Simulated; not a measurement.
## SiC (Moissanite 3C): pressure against volume, fitted and tested on a withheld row

System: SiC (Moissanite 3C), 1 Si and 1 C in the cell, space group F-43m. From the study “Grüneisen parameters and expansion of SiC (Moissanite 3C, F-43m)”.

Method: DFT LDA, scalar-relativistic, plane waves, PAW. Settings shared by all rows: cutoff 420 eV, 12×12×12 k-mesh, fixed occupations.

Each row is one run; the cell is scaled evenly and the fractional positions agree within 0.0002.

Computed values, one withheld (times on 4 threads of Arm Neoverse V2, shared host):

| volume (Å³/atom) | pressure (GPa) | time |
| --- | --- | --- |
| 9.8364 | 7.42 | 0.46 s |
| 9.9885 | 3.57 | 0.44 s |
| 10.293 | ? | 0.45 s |
| 10.445 | -6.41 | 0.46 s |
| 10.648 | -10.19 | 0.47 s |

Q: Fit the rows given and predict the pressure at volume = 10.293 Å³/atom.

**Law.** The bulk modulus is B = −dP/d ln V, and it changes with volume, so the pressure is fitted as a parabola in u = ln(V/10.293). In symbols, P = c0 + c1 u + c2 u², with pressure in GPa.

**Fit.** Least squares on 4 rows gives c0 = -3.3309, c1 = -216.984 and c2 = 437.083.

| volume (Å³/atom) | u | computed | fit | computed − fit |
| --- | --- | --- | --- | --- |
| 9.8364 | -0.045374 | 7.42 | 7.414 | 0.006 |
| 9.9885 | -0.03003 | 3.57 | 3.579 | -0.009 |
| 10.445 | 0.014659 | -6.41 | -6.418 | 0.008 |
| 10.648 | 0.033908 | -10.19 | -10.186 | -0.004 |

At V = 10.293, where u = 0, the slope gives B = −dP/d ln V = 217 GPa. The fit crosses zero pressure at u = -0.0149, V = 10.14 Å³/atom.

**Prediction.** At volume = 10.293 Å³/atom, u = 0, so the law predicts -3.331 GPa. The computed value is -3.32 GPa, 0.011 above the prediction (0.3 % of it). The row lies between fitted rows, so this is an interpolation.

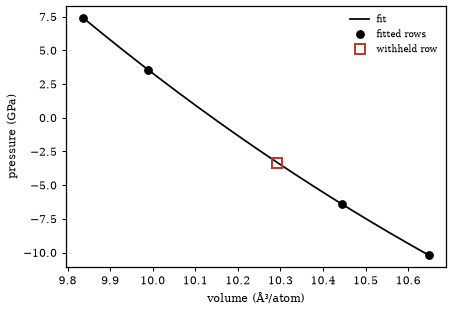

The rows, the fitted law and the withheld row.

[Hosts, paths, dates, database ids (printed as entryN), source tags and the programs' standing remarks are cut or masked in the printed files.]

[A step with changed settings may run another functional than the one named; its input shows which.]
